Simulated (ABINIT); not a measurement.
# Quasiparticle gap of Diamond (Fd-3m, 2 atoms a cell) in ABINIT, part 2 of 2

Wanted: ground state, empty states, screening and self-energy for Diamond (Fd-3m, 2 atoms a cell).

ABINIT 10.8.3; LDA and many-body steps on it, plane waves. Known limits of the many-body steps: not at the basis limit; coarse k mesh.

So far. Step 2 (Ground state): The gap is indirect, with the least direct gap 1.38 eV higher. Step 3 (Bands along the symmetry lines): The gap is 4.142 eV, −0.036 eV from the run before at this level.

## Step 4: Empty states on the mesh, 6×6×6 mesh, 30 bands

Level of this step: DFT, LDA, plane waves, norm-conserving pseudopotentials (ABINIT).

The sums over transitions need many empty states on a uniform mesh; this step solves for them.

Input file run.abi:

```
acell 3*1.0 Angstrom
rprim 
  -0.000000000000 1.783370000000 1.783370000000
  1.783370000000 -0.000000000000 1.783370000000
  1.783370000000 1.783370000000 0.000000000000
ntypat 1
znucl 6
natom 2
typat 1 1
xred 
  -0.000000000000 0.000000000000 0.000000000000
  0.250000000000 0.250000000000 0.250000000000
pp_dirpath "pseudos"
pseudos "C.upf"
ecut 37
ngkpt 6 6 6
nshiftk 1
shiftk 0 0 0
kptopt 1
chksymbreak 0
irdden 1
istwfk *1
nband 30
prtvol 0
optdriver 6
gwr_task "HDIAGO"
paral_kgb 0
occopt 1
indata_prefix "in"
outdata_prefix "out"
tmpdata_prefix "tmp"
```

On the command line:

```sh
$ OMP_NUM_THREADS=1 mpirun -n 4 abinit run.abi > log
```

Numbers of over 12 decimals in the logs are rounded to 6 here.

The log of the run:

```text
[banner, memory and clock lines left out]
.Version 10.8.3 of ABINIT. v10.8.2 released Aug 2026.

 Symmetries : space group Fd -3 m (#227); Bravais cF (face-center cubic)
[... echo of the input left out ...]
== DATASET  1 ==================================================================
-   mpi_nproc: 4, omp_nthreads: 1 (-1 if OMP is not activated)

--- !DatasetInfo
iteration_state: {dtset: 1, }
dimensions: {natom: 2, nkpt: 16, mband: 30, nsppol: 1, nspinor: 1, nspden: 1, mpw: 869, }
cutoff_energies: {ecut:  37.0, pawecutdg:  -1.0, }
electrons: {nelect:   8.00000000E+00, charge:   0.00000000E+00, occopt:   1.00000000E+00, tsmear:   1.00000000E-02, }

.Using double precision arithmetic; gwpc =  8

- Reading GS density from: in_DEN

--- Pseudopotential description ------------------------------------------------
- C Generated using ONCVPSP code by D. R. Hamann
-  6.00000   4.00000  180309                  znucl, zion, pspdat
12 -1012 1 -1 1234                            pspcod,pspxc,lmax,lloc,mmax
     nproj     2     2
  pspatm : epsatm=    4.35103003
         --- l  ekb(1:nproj) -->
             0    6.431505    0.400560
             1   -4.185684   -0.892924
 pspatm: atomic psp has been read  and splines computed

   6.96164805E+01                                ecore*ucvol(ha*bohr**3)

 Total charge density [el/Bohr^3]
)     Maximum=    2.9783E-01  at reduced coord.    0.2000    0.2000    0.4333
)     Minimum=    1.3873E-02  at reduced coord.    0.5000    0.5000    0.5000
   Integrated=    8.0000E+00

 === KS gaps after direct diagonalization ===
 Indirect band gap semiconductor
 Fundamental gap:     4.162 (eV)
   VBM:    10.035 (eV) at k: [ 0.0000E+00,  0.0000E+00,  0.0000E+00]
   CBM:    14.197 (eV) at k: [ 3.3333E-01,  3.3333E-01,  0.0000E+00]
 Direct gap:         5.561 (eV) at k: [ 0.0000E+00,  0.0000E+00,  0.0000E+00]

== END DATASET(S) ==============================================================

 -outvars: echo values of variables after computation  --------
           etotal      0.0000000000E+00
            nband          30
             nkpt          16
          spgroup         227
 [... the other variables as echoed above ...]

 Calculation completed.
```

It took 6.5 s on 4 MPI ranks of Arm Neoverse N1, shared host; peak memory 0.39 GiB; 26 s of CPU time.

Numbers from this step:

| Quantity | Value |
| --- | --- |
| gap | 4.162 eV |
| k of the valence top | 0, 0, 0 |
| k of the conduction bottom | 0.3333, 0.3333, 0 |
| least direct gap | 5.561 eV |
| k points computed | 16 |
| lowest point of the top converged band, above the valence top | 53.2144 eV |

On this mesh the gap is 4.162 eV.

## Step 5: Screening, 6×6×6 mesh, 22 bands, screening to 108.8 eV

The RPA dielectric matrix is built and inverted for each q.

This step: RPA screening on LDA, plane waves, norm-conserving pseudopotentials.

Changes to run.abi since step 4:

```diff
@@ -20,10 +20,11 @@
 chksymbreak 0
-irdden 1
 istwfk *1
-nband 30
-prtvol 0
-optdriver 6
-gwr_task "HDIAGO"
-paral_kgb 0
 occopt 1
+irdwfk 1
+optdriver 3
+nband 22
+ecuteps 4
+inclvkb 2
+awtr 1
+symchi 1
 indata_prefix "in"
```

The log of the run:

```text
.Version 10.8.3 of ABINIT. v10.8.2 released Aug 2026.

 Symmetries : space group Fd -3 m (#227); Bravais cF (face-center cubic)
[... echo of the input left out ...]
== DATASET  1 ==================================================================
-   mpi_nproc: 4, omp_nthreads: 1 (-1 if OMP is not activated)

--- !DatasetInfo
iteration_state: {dtset: 1, }
dimensions: {natom: 2, nkpt: 16, mband: 22, nsppol: 1, nspinor: 1, nspden: 1, mpw: 869, }
cutoff_energies: {ecut:  37.0, pawecutdg:  -1.0, }
electrons: {nelect:   8.00000000E+00, charge:   0.00000000E+00, occopt:   1.00000000E+00, tsmear:   1.00000000E-02, }

 SCREENING: Calculation of the susceptibility and dielectric matrices

 Based on a program developped by R.W. Godby, V. Olevano, G. Onida, and L. Reining.
 Incorporated in ABINIT by V. Olevano, G.-M. Rignanese, and M. Torrent.
.Using double precision arithmetic ; gwpc =  8

[... cell and pseudopotentials left out ...]
--------------------------------------------------------------------------------

 ==== K-mesh for the wavefunctions ====
 Number of points in the irreducible wedge :    16
[... list of points left out ...]
 Together with 48 symmetry operations and time-reversal symmetry
 yields   216 points in the full Brillouin Zone.

 ==== Q-mesh for the screening function ====
 Number of points in the irreducible wedge :    16
[... list of points left out ...]
 Together with 48 symmetry operations and time-reversal symmetry
 yields   216 points in the full Brillouin Zone.

 setmesh: FFT mesh size selected  =    20x   20x   20
          total number of points  =         8000

 vcoul_init : cutoff-mode = AUXILIARY_FUNCTION
 q-points for optical limit:   1
     1)      0.000010    0.000020    0.000030

- screening: taking advantage of time-reversal symmetry
- Maximum band index for partially occupied states nbvw = 4
- Remaining bands to be divided among processors   nbcw = 18
- Number of bands treated by each node ~4

 Number of electrons calculated from density =    8.0000; Expected =    8.0000
 average of density, n =  0.104505
 r_s =    1.3170
 omega_plasma =   31.1835 [eV]

 calculating chi0 at frequencies [eV] :
  1    0.000000E+00    0.000000E+00
  2    0.000000E+00    3.118352E+01

--------------------------------------------------------------------------------
  q-point number  1        q = ( 0.000000, 0.000000, 0.000000) [r.l.u.]
--------------------------------------------------------------------------------
[... chi0 elements left out ...]
 For q-point:  0.000010 0.000020 0.000030
  dielectric constant =   5.9709
  dielectric constant without local fields =   6.2193

  Average fulfillment of the sum rule on Im[epsilon] for q-point    1 :     53.03  [%]
[... wings left out ...]
  q-point number  2        q = ( 0.166667, 0.000000, 0.000000) [r.l.u.]
--------------------------------------------------------------------------------
[... chi0 elements left out ...]
  Average fulfillment of the sum rule on Im[epsilon] for q-point    2 :     87.80  [%]

 [... 14 further q-points ...]
```

Elapsed: 5.8 s, on 4 MPI ranks; peak memory 0.35 GiB.

This step gave:

```
ε∞ with local fields, on this mesh, along the program's q direction : 5.971
the same without local fields                                       : 6.219
plasma frequency                                                    : 31.18 eV
plane waves in the screening matrix                                 : 27
```

Local fields lower ε∞ by 4 %. On a Γ-centred mesh this coarse the value itself is usually too large, while a short band sum pulls it down.

## Step 6: Self-energy, 6×6×6 mesh, 22 bands, screening to 108.8 eV

The self-energy is evaluated for the states that the input lists, and the levels follow from it, in one-shot runs by the linearised quasiparticle equation.

This step: G0W0 on LDA, plane waves, norm-conserving pseudopotentials.

Changes to run.abi since step 5:

```diff
@@ -23,8 +23,17 @@
 irdwfk 1
-optdriver 3
+optdriver 4
 nband 22
+gwcalctyp 0
+ecutsigx 37
+symsigma 1
+nkptgw 2
+kptgw 
+  0.0000000000 0.0000000000 0.0000000000
+  0.3333333333 0.3333333333 0.0000000000
+bdgw 
+  2 7
+  3 6
 ecuteps 4
-inclvkb 2
-awtr 1
-symchi 1
+irdscr 1
+ppmodel 1
 indata_prefix "in"
```

The log of the run:

```text
.Version 10.8.3 of ABINIT. v10.8.2 released Aug 2026.

 Symmetries : space group Fd -3 m (#227); Bravais cF (face-center cubic)
[... echo of the input left out ...]
== DATASET  1 ==================================================================
-   mpi_nproc: 4, omp_nthreads: 1 (-1 if OMP is not activated)

--- !DatasetInfo
iteration_state: {dtset: 1, }
dimensions: {natom: 2, nkpt: 16, mband: 22, nsppol: 1, nspinor: 1, nspden: 1, mpw: 869, }
cutoff_energies: {ecut:  37.0, pawecutdg:  -1.0, }
electrons: {nelect:   8.00000000E+00, charge:   0.00000000E+00, occopt:   1.00000000E+00, tsmear:   1.00000000E-02, }

 SIGMA: Calculation of the GW corrections

 Based on a program developped by R.W. Godby, V. Olevano, G. Onida, and L. Reining.
 Incorporated in ABINIT by V. Olevano, G.-M. Rignanese, and M. Torrent.
.Using double precision arithmetic ; gwpc =  8

[... cell and pseudopotentials left out ...]
--------------------------------------------------------------------------------

 ==== K-mesh for the wavefunctions ====
 Number of points in the irreducible wedge :    16
[... list of points left out ...]
 Together with 48 symmetry operations and time-reversal symmetry
 yields   216 points in the full Brillouin Zone.

 ==== Q-mesh for screening function ====
 Number of points in the irreducible wedge :    16
[... list of points left out ...]
 Together with 48 symmetry operations and time-reversal symmetry
 yields   216 points in the full Brillouin Zone.

 vcoul_init : cutoff-mode = AUXILIARY_FUNCTION
 q-points for optical limit:   1
     1)      0.000010    0.000020    0.000030
 setmesh: FFT mesh size selected  =    32x   32x   32
          total number of points  =        32768

 Number of electrons calculated from density =    8.0000; Expected =    8.0000
 average of density, n =  0.104505
 r_s =    1.3170
 omega_plasma =   31.1835 [eV]

 === KS Band Gaps ===
  >>>> For spin  1
   Minimum direct gap =   5.5609 [eV], located at k-point      :   0.0000  0.0000  0.0000
   Fundamental gap    =   4.1619 [eV], Top of valence bands at :   0.0000  0.0000  0.0000
                                       Bottom of conduction at :   0.3333  0.3333  0.0000
 SIGMA fundamental parameters:
 PLASMON POLE MODEL  1
 number of plane-waves for SigmaX                  869
 number of plane-waves for SigmaC and W             27
 number of plane-waves for wavefunctions           869
 number of bands                                    22
 number of independent spin polarizations            1
 number of spinorial components                      1
 number of k-points in IBZ                          16
 number of q-points in IBZ                          16
 number of symmetry operations                      48
 number of k-points in BZ                          216
 number of q-points in BZ                          216
 number of frequencies for dSigma/dE                 9
 frequency step for dSigma/dE [eV]                0.25
 number of omega for Sigma on real axis              0
 max omega for Sigma on real axis  [eV]           0.00
 zcut for avoiding poles [eV]                     0.10

 EPSILON^-1 parameters (SCR file):
 dimension of the eps^-1 matrix on file             27
 dimension of the eps^-1 matrix used                27
 number of plane-waves for wavefunctions           869
 number of bands                                    22
 number of q-points in IBZ                          16
 number of frequencies                               2
 number of real frequencies                          1
 number of imag frequencies                          1

 matrix elements of self-energy operator (all in [eV])

 Perturbative Calculation

--- !SelfEnergy_ee
iteration_state: {dtset: 1, }
kpoint     : [   0.000,    0.000,    0.000, ]
spin       : 1
KS_gap     :    5.561
QP_gap     :    7.214
Delta_QP_KS:    1.653
data: !SigmaeeData |
     Band     E0 <VxcDFT>   SigX SigC(E0)      Z dSigC/dE  Sig(E)    E-E0       E
        2  10.035 -16.825 -19.311   2.417   0.835  -0.197 -16.882  -0.057   9.978
        3  10.035 -16.825 -19.311   2.417   0.835  -0.197 -16.882  -0.057   9.978
        4  10.035 -16.825 -19.311   2.417   0.835  -0.197 -16.882  -0.057   9.978
        5  15.596 -15.621  -9.487  -4.227   0.837  -0.195 -14.025   1.596  17.192
        6  15.596 -15.621  -9.487  -4.227   0.837  -0.195 -14.025   1.596  17.192
        7  15.596 -15.621  -9.487  -4.227   0.837  -0.195 -14.025   1.596  17.192

--- !SelfEnergy_ee
iteration_state: {dtset: 1, }
kpoint     : [   0.333,    0.333,    0.000, ]
spin       : 1
KS_gap     :    9.488
QP_gap     :   11.161
Delta_QP_KS:    1.673
data: !SigmaeeData |
     Band     E0 <VxcDFT>   SigX SigC(E0)      Z dSigC/dE  Sig(E)    E-E0       E
        3   4.709 -15.944 -20.324   3.779   0.822  -0.217 -16.437  -0.493   4.216
        4   4.709 -15.944 -20.324   3.779   0.822  -0.217 -16.437  -0.493   4.216
        5  14.197 -14.412  -8.811  -4.205   0.845  -0.184 -13.233   1.180  15.377
        6  17.756 -13.422  -7.015  -4.943   0.845  -0.184 -12.186   1.237  18.993

== END DATASET(S) ==============================================================
================================================================================

 -outvars: echo values of variables after computation  --------
           etotal      0.0000000000E+00
            nband          22
             nkpt          16
          spgroup         227
 [... the other variables as echoed above ...]

 Calculation completed.
```

It took 2.4 s on 4 MPI ranks; peak memory 0.12 GiB.

Numbers from this step:

- G0W0 gap on the points computed: 5.399 eV
- starting gap on the mesh: 4.162 eV
- k of the valence top: 0, 0, 0
- k of the conduction bottom: 0.3333, 0.3333, 0
- Z at the valence top: 0.835
- Z at the conduction bottom: 0.845
- least direct G0W0 gap on the computed points: 7.214 eV

The gap on the mesh goes from 4.16 eV to 5.40 eV, a correction of +1.24 eV.

Limits: finite bands, cutoff and mesh; coarse k mesh. v1 is the top filled band, c1 the lowest empty one. Levels before and after the correction, in eV, zero at the valence-band top of each column:

|  | conduction bottom | valence top |
| --- | --- | --- |
| Kohn-Sham | 4.16 | 0.00 |
| G0W0 | 5.40 | 0.00 |

|  | level | energy (eV) |
| --- | --- | --- |
| Kohn-Sham | Γ v3-v1 | 0.000 |
| Kohn-Sham | Γ c1-c3 | 5.561 |
| Kohn-Sham | (0.333 0.333 0) v2-v1 | -5.327 |
| Kohn-Sham | (0.333 0.333 0) c1 | 4.162 |
| Kohn-Sham | (0.333 0.333 0) c2 | 7.721 |
| G0W0 | Γ v3-v1 | 0.000 |
| G0W0 | Γ c1-c3 | 7.214 |
| G0W0 | (0.333 0.333 0) v2-v1 | -5.762 |
| G0W0 | (0.333 0.333 0) c1 | 5.399 |
| G0W0 | (0.333 0.333 0) c2 | 9.015 |

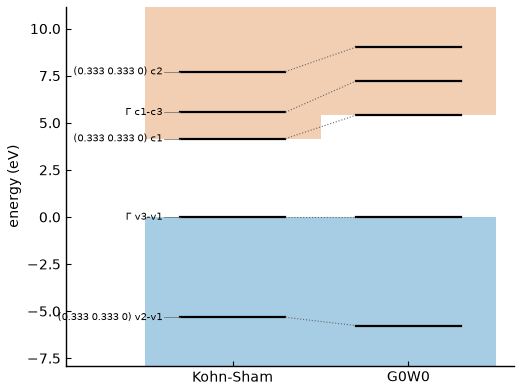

Levels before and after the correction. Shaded: valence and conduction bands.

## Step 7: Where the time went

Times are wall times on 4 MPI ranks of Arm Neoverse N1, shared host, good to a factor of about two.

| step | time | share | memory (GiB) |
| --- | --- | --- | --- |
| ground state | 5.7 s | 23 % | 0.25 |
| bands along the symmetry lines | 4.1 s | 17 % | 0.24 |
| empty states on the mesh | 6.5 s | 27 % | 0.39 |
| screening | 5.8 s | 23 % | 0.35 |
| self-energy | 2.4 s | 10 % | 0.12 |

## Step 8: Outcome

- LDA gap: 4.14 eV, indirect
- G0W0 gap on the mesh: 5.40 eV
- GW settings: 6×6×6 mesh, 22 bands, screening to 108.8 eV, Godby-Needs plasmon pole
- known limits: not at the basis limit; coarse k mesh

G0W0 moves the gap on the mesh from 4.16 eV to 5.40 eV (+1.24 eV), with Z of 0.83 and 0.84 at the edges. Local fields lower the RPA ε∞ on this mesh from 6.22 to 5.97; a Γ-centred mesh this coarse tends to raise both, most where the direct gap is narrow, while a short band sum lowers them. Only 2 of the mesh's irreducible points were corrected, so a valley elsewhere could overtake. Against experiment, by G0W0@LDA: the gap of 5.38 eV lies −0.09 eV from the measured 5.47 eV (kind not stated, quoted 2024); the gap of 5.38 eV lies −0.12 eV from the measured 5.5 eV (kind not stated, quoted 2019). The calculation has static nuclei and no excitons; a measured gap holds zero-point and thermal motion, which mostly lowers it. Bands and cutoff are finite, so the gap is not at the basis limit. The miss can reach some tenths of an eV and take either sign; the mesh is an error of its own. In the G0W0 run levels were corrected at 2 k points alone, so a gap called «on the mesh» is the least over those, and an edge elsewhere would be missed. The 6×6×6 mesh is coarse for this cell, which bears on the long-range parts of exchange and screening.

[Paths, hosts, dates, memory and timing lines, banners, echoed tables and standing remarks are left out of the program output.]

[Logs are printed without paths, hosts, clocks, repeated set-up lines and the standing remarks that a program may print on its own settings, such as how far it seeks lower states.]

[Runs of the session that timed out or met a known fault of the program may be left out.]

[Hosts, paths, dates, database ids (printed as entryN), source tags and the programs' standing remarks are cut or masked in the printed files.]

[G0W0 gaps are taken among the corrected bands and points alone; a level outside them can change the order at an edge.]

[Where the unnamed code stands beside ABINIT at settings called matched, ABINIT's density can come from a denser mesh and the files from another edition; pairs whose starting gaps differed by over 0.03 eV were left out, so agreement reads better than it is.]
